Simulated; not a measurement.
# F₃GaH₂O: inputs that go wrong

Aim: try 3 inputs for F₃GaH₂O as typed, read how each ends, and find what has to change.

The runs use an electronic-structure code, Gaussian basis; the settings change from run to run.

## Step 1: The molecule

The geometry comes from an earlier relaxation with PBE0-D4 in a triple-zeta def2 set; it is a stationary point, not always the lowest conformer.

SMILES `[OH2+][Ga-]([F])([F])[F]`, 7 atoms, charge 0, spin multiplicity 1.

Atoms are counted from 1 here; the program's logs count them from 0.

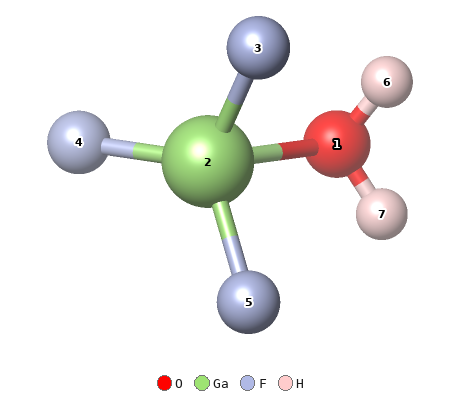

The structure; oxygen red, gallium green, fluorine light blue, hydrogen pink; atoms are numbered from 1 in the order of the file.

## Step 2: Attempt 1

The input, in.yaml:

```yaml
crystal:
  periodic: [false, false, false]
  atoms:
    - {symbol: O, position_ang: [-0.900424, 0.645635, 0.567216]}
    - {symbol: Ga, position_ang: [0.407452, -0.591520, -0.477604]}
    - {symbol: F, position_ang: [0.930438, -1.316522, 1.194474]}
    - {symbol: F, position_ang: [-0.367507, -1.636717, -1.669720]}
    - {symbol: F, position_ang: [1.418147, 0.882219, -1.256122]}
    - {symbol: H, position_ang: [-0.709588, 0.446530, 1.371173]}
    - {symbol: H, position_ang: [-0.691685, 1.475125, 0.366222]}
basis:
  gaussian: {orbitals: def2-TZVP}
hamiltonian: {xc: {name: revPBE}}
relax: {f_tol: 0.0001, max_steps: 3}
output: {forces: true}
```

Started as:

```bash
dft run in.yaml --threads 4 --pin off --events-out ev --progress --plain --max-ram 10444MiB
```

Output:

```text
Functional definition: revPBE
  name "revPBE"
  cite "Zhang & Yang, Phys. Rev. Lett. 80, 890 (1998) doi:10.1103/PhysRevLett.80.890"
  cite "Perdew, Burke & Ernzerhof, Phys. Rev. Lett. 77, 3865 (1996) doi:10.1103/PhysRevLett.77.3865"
  parameter kappa = 1.245
  parameter beta = 0.06672455060314922
  exchange = pbe_x(kappa = kappa, mu = beta*pi^2/3)
  correlation = pbe_c(beta = beta)
1075 factors; their error is unknown
mean field evaluation 1: about -62595.8916 eV, gradient 9.6e1 eV
mean field evaluation 2: about -62537.7475 eV, gradient 2.2e2 eV
mean field evaluation 4: about -62608.3123 eV, gradient 1.4e1 eV
mean field evaluation 8: about -62608.5812 eV, gradient 2.7e-1 eV
mean field evaluation 16: about -62608.5588 eV, gradient 5.7e-3 eV
mean field -62608.55875178 eV, -2300.8220965227 hartree, gradient 3.3e-5 eV, S^2 0.000000; 0 other end points of the search recorded, 0 dependent functions left out
the calculation of the forces begins
reference -62608.55879582 eV, -2300.8220981409 hartree; 34, 34 occupied and 150, 150 virtual orbitals, 1075 factors
relax step   1: F+E_penalty+E_count = -62608.55875178 eV  Δ(F+E_penalty+E_count) = +0.000e0 eV  max|allowed force component| = 8.970e0 eV/Å  Δτ_max = 0.0000 Å  (31 SCF iters, accepted)
these checks for a lower state are left out or cut short: starts, cluster_reference, orbital_swaps, neighbouring_geometries, increment
1075 factors; their error is unknown
mean field -62609.62000302 eV, -2300.8610967863 hartree, gradient 2.0e-5 eV, S^2 0.000000; 0 other end points of the search recorded, 0 dependent functions left out
the calculation of the forces begins
reference -62609.62004800 eV, -2300.8610984392 hartree; 34, 34 occupied and 150, 150 virtual orbitals, 1075 factors
relax step   2: F+E_penalty+E_count = -62609.62000302 eV  Δ(F+E_penalty+E_count) = -1.061e0 eV  max|allowed force component| = 1.087e0 eV/Å  Δτ_max = 0.1024 Å  (33 SCF iters, accepted)
these checks for a lower state are left out or cut short: starts, cluster_reference, orbital_swaps, neighbouring_geometries, increment
1075 factors; their error is unknown
mean field evaluation 32: about -62609.7284 eV, gradient 5.0e-3 eV
mean field -62609.72840548 eV, -2300.8650805032 hartree, gradient 9.3e-6 eV, S^2 0.000000; 0 other end points of the search recorded, 0 dependent functions left out
the calculation of the forces begins
reference -62609.72845124 eV, -2300.8650821848 hartree; 34, 34 occupied and 150, 150 virtual orbitals, 1075 factors
relax step   3: F+E_penalty+E_count = -62609.72840548 eV  Δ(F+E_penalty+E_count) = -1.084e-1 eV  max|allowed force component| = 2.393e-1 eV/Å  Δτ_max = 0.1001 Å  (32 SCF iters, accepted)
Error: geometry relaxation did not converge after 3 steps: max|allowed force component| = 2.39e-1 eV/Å (threshold 1.0e-4). Raise `relax.max_steps` over both its present limit and 3, loosen `relax.f_tol`, or start from a geometry closer to equilibrium. Where this run's directory can be resumed (`checkpoint.write`), a resume goes on for up to `relax.max_steps` more
```

It took 4.6 s on 4 threads of Arm Neoverse V2, shared host.

**Diagnosis.** It stopped unconverged. The relaxation is allowed too few steps for its threshold. The start was also shaken off the relaxed geometry, so there is far to go. To mend it, raise relax.max_steps.

## Step 3: Attempt 2

The input, in.yaml:

```yaml
crystal:
  periodic: [false, false, false]
  atoms:
    - {symbol: O, position_ang: [-0.917142, 0.631427, 0.382072]}
    - {symbol: Ga, position_ang: [0.496060, -0.591956, -0.441710]}
    - {symbol: F, position_ang: [0.952924, -1.289512, 1.100068]}
    - {symbol: F, position_ang: [-0.333994, -1.602763, -1.586139]}
    - {symbol: F, position_ang: [1.453454, 0.741424, -1.056461]}
    - {symbol: H, position_ang: [-0.925591, 0.494024, 1.338273]}
    - {symbol: H, position_ang: [-0.664410, 1.549355, 0.218297]}
basis:
  gaussian: {orbitals: cc-pVDZ, final_grid: {core_spheres: 1, valence_spheres: 1, degree: 5}}
total_charge: 1
magnetization: {spin_polarized: true, initial_magnetization: 1}
hamiltonian: {xc: {name: PBE}}
output: {forces: true}
```

Launched as before.

Output:

```text
Functional definition: PBE
  name "PBE"
  cite "Perdew, Burke & Ernzerhof, Phys. Rev. Lett. 77, 3865 (1996) doi:10.1103/PhysRevLett.77.3865"
  parent pbe
  parameter kappa = 0.804
  parameter beta = 0.06672455060314922
  exchange = pbe_x(kappa = kappa, mu = beta*pi^2/3)
  correlation = pbe_c(beta = beta)
1037 factors; their error is unknown
mean field evaluation 1: about -62564.5608 eV, gradient 7.2e1 eV
mean field evaluation 2: about -62481.2588 eV, gradient 1.6e2 eV
mean field evaluation 4: about -62575.3719 eV, gradient 4.0e1 eV
mean field evaluation 8: about -62576.8073 eV, gradient 2.9e1 eV
mean field evaluation 16: about -62551.9973 eV, gradient 7.1e0 eV
mean field evaluation 32: about -62550.4999 eV, gradient 1.2e1 eV
mean field evaluation 64: about -62552.7460 eV, gradient 1.3e0 eV
mean field evaluation 96: about -62552.4724 eV, gradient 5.9e0 eV
mean field -62552.83572120 eV, -2298.7743129191 hartree, gradient 5.2e-6 eV, S^2 0.755115; 16 other end points of the search recorded, 0 dependent functions left out
the calculation of the forces begins
reference -62552.83581621 eV, -2298.7743164109 hartree; 34, 33 occupied and 59, 60 virtual orbitals, 1037 factors
Total energy: -62552.83581621 eV, -2298.7743164109 hartree
Atom 0 at    -0.917142     0.631427     0.382072 Å, force    -6.058484    13.229822    10.872441 eV/Å
Atom 1 at     0.496060    -0.591956    -0.441710 Å, force     4.170386    -9.090756    -7.581034 eV/Å
Atom 2 at     0.952924    -1.289512     1.100068 Å, force     1.145415    -1.774607     5.785174 eV/Å
Atom 3 at    -0.333994    -1.602763    -1.586139 Å, force    -0.782279    -3.125479    -2.945175 eV/Å
Atom 4 at     1.453454     0.741424    -1.056461 Å, force     2.837663     5.382700    -1.459870 eV/Å
Atom 5 at    -0.925591     0.494024     1.338273 Å, force     0.242674     1.176426    -6.068837 eV/Å
Atom 6 at    -0.664410     1.549355     0.218297 Å, force    -1.555375    -5.798106     1.397300 eV/Å
Dipole moment:    -0.565005     0.759424     0.494408 e Å
```

It took 3.8 s on 4 threads of Arm Neoverse V2, shared host.

**Diagnosis.** It ended without an error, which proves nothing about the input. The integration grid is far too coarse. It also asks for charge 1 and multiplicity 2, another species or state than the molecule above. Its energy carries the error of the grid. Fix: drop final_grid and take the default grid, and set charge and spin to those of the species named.

## Step 4: Attempt 3

The input, in.yaml:

```yaml
crystal:
  periodic: [false, false, false]
  atoms:
    - {symbol: O, position_ang: [-0.917142, 0.631427, 0.382072]}
    - {symbol: Ga, position_ang: [0.496060, -0.591956, -0.441710]}
    - {symbol: F, position_ang: [0.952924, -1.289512, 1.100068]}
    - {symbol: F, position_ang: [-0.333994, -1.602763, -1.586139]}
    - {symbol: F, position_ang: [1.453454, 0.741424, -1.056461]}
    - {symbol: H, position_ang: [-0.925591, 0.494024, 1.338273]}
    - {symbol: H, position_ang: [-0.664410, 1.549355, 0.218297]}
basis:
  gaussian: {orbitals: def2-TZVPPP}
hamiltonian: {xc: {name: revPBE0}, dispersion: d3bj}
output: {forces: true}
```

Launched as before.

Output:

```text
Error: <dir> can't be read: No such file or directory (os error 2)
```

Wall time 0.05 s (4 threads of Arm Neoverse V2, shared host).

**Diagnosis.** The program refused the input before any cycle. Its message: «<dir> can't be read: No such file or directory (os error 2)» No basis of that name is known. Fix: name a listed orbital basis.

## Step 5: How the tries ended

```
attempt                level          ended                                                      cause    time
      1     revPBE/def2-TZVP  not converged  the relaxation is allowed too few steps for its threshold   4.6 s
      2          PBE/cc-pVDZ      converged                     the integration grid is far too coarse   3.8 s
      3  revPBE0/def2-TZVPPP        refused                             no basis of that name is known  0.05 s
```

In words: 1 not converged, 1 converged, 1 refused. A refusal costs next to no computing time. The dangerous case is the input that converges on a wrong geometry, charge, spin, basis or grid: often only a look at the input shows it.
